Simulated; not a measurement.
# Relaxation around an F interstitial in ZnS

An F interstitial in ZnS, a crystal with space group F4̄3m: neutral, in a supercell of 55 atoms whose total spin moment was set to 1 μB. The atoms were relaxed with r²SCAN.

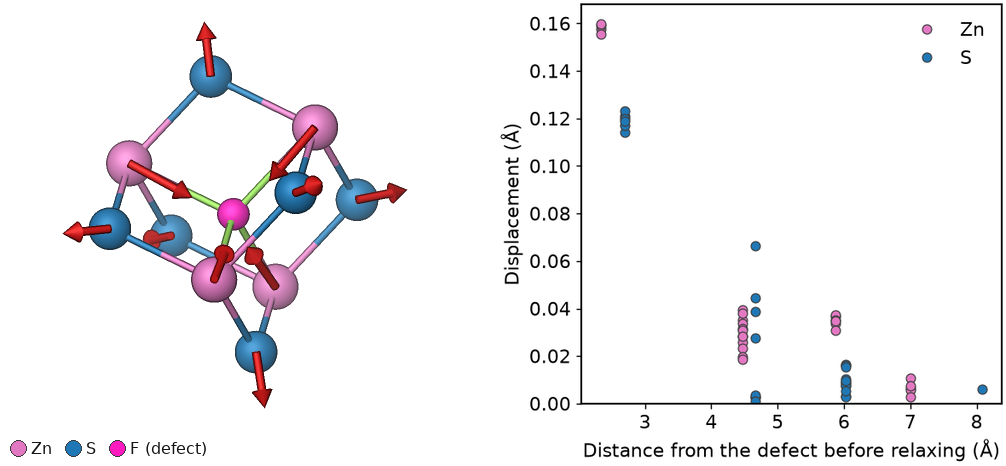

Left: the surroundings of the defect before relaxing, with arrows 9 times as long as the displacements. Right: how far each other atom moves.

The nearest neighbours of the F atom are four Zn. Their distance from it shrinks from 2.33 to 2.18 Å on average. The largest displacement of another atom is 0.16 Å; beyond 5.7 Å, half the shortest distance between a defect and its periodic image, no atom moves by more than 0.04 Å.

The run (relaxation of atoms, r2SCAN, spin-polarised, Zn27S27F, 55 atoms, k-mesh 1×1×1, cutoff 500 eV) took 11 min on 4 threads of Arm Neoverse V1, shared host.
